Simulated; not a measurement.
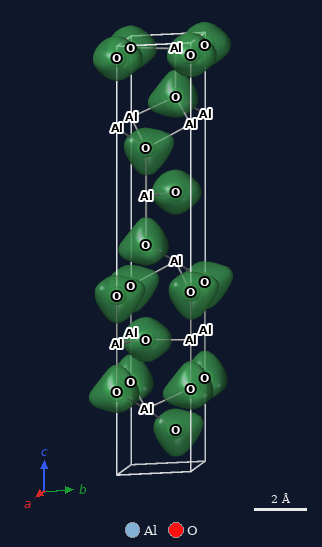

Figure. Al₂O₃. Isosurface of the ELF at 0.7 (green), seen slightly off an axis. Core shells and regions of very low density are left out. Sticks mark near contacts.

Space group R3m; a structure from a database of computed crystals, not necessarily the ambient phase; changed on purpose from its base cell (shift of Al1 along [0 0 1], its symmetry partners moved alike: -0.052 A in the relaxed cell; c/a of the conventional cell at fixed volume 5.5136); not relaxed (largest force 0.8 eV/Å); PAW files of the earlier set (soft_1).

The calculation used DFT PBEsol, scalar-relativistic, plane waves, PAW.

In a PAW calculation such maps are meaningful between the atoms, not at the nuclei.

> What do the ELF domains correspond to?

The surface consists of nine regions on O in which the atom's valence shell and bonds are merged, counted in one cell of 15 atoms. Any copies at cell faces, edges or corners count once.

Values along the shortest contacts:
Al–O (1.77 Å): the ELF peaks at about 0.85 in the valence shell of O, 0.7 Å from its nucleus, and is about 0.80 at the midpoint. Al–O (1.87 Å): the ELF peaks at about 0.85 in the valence shell of O, 0.7 Å from its nucleus, and is about 0.85 at the midpoint.

> Does the calculation make it a metal, or give it a gap?

It is gapped, with a Kohn–Sham gap of 4.0 eV on the k-point mesh, an upper bound to the gap of this method.

The PBEsol single point behind this (5 atoms in its input) took 5.6 s (wall time) on one thread of Intel Xeon 6975P-C (Granite Rapids), with a peak memory of 0.44 GiB. Command: `dft run input.yaml --threads 1 --pin off --max-ram 2048MiB --backend cpu --events-out ev --progress --plain --runs-dir out`. The host was shared with other jobs. The program was a development build.
